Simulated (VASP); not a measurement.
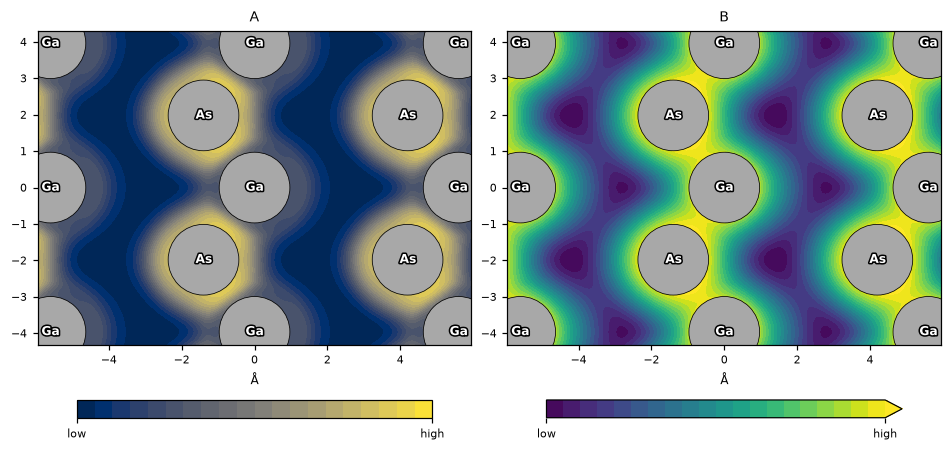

GaAs: 2 fields on the (011) plane of the conventional cell, with unlabelled colour scales. Grey discs cover the atomic cores.

Space group F-43m; a structure from a database of computed crystals, not necessarily the ambient phase.

These are results of VASP 6.6.1, Kohn-Sham DFT of a periodic cell, LDA, VASP PAW LDA potentials, recommended, not measurements.

### Match the panels to the quantities (electron localisation function and valence pseudo-density).

Panel A: electron localisation function. Panel B: valence pseudo-density. From the grid: Ga–As (2.43 Å): ρ is about 0.5 e/Å³ halfway; the ELF is about 0.75 at the midpoint.

Timing: the LDA single point behind this (2 atoms in its input) took 41 s on one MPI rank of Intel Xeon Platinum 8488C (Sapphire Rapids). The host was shared with other jobs, which can slow a run.
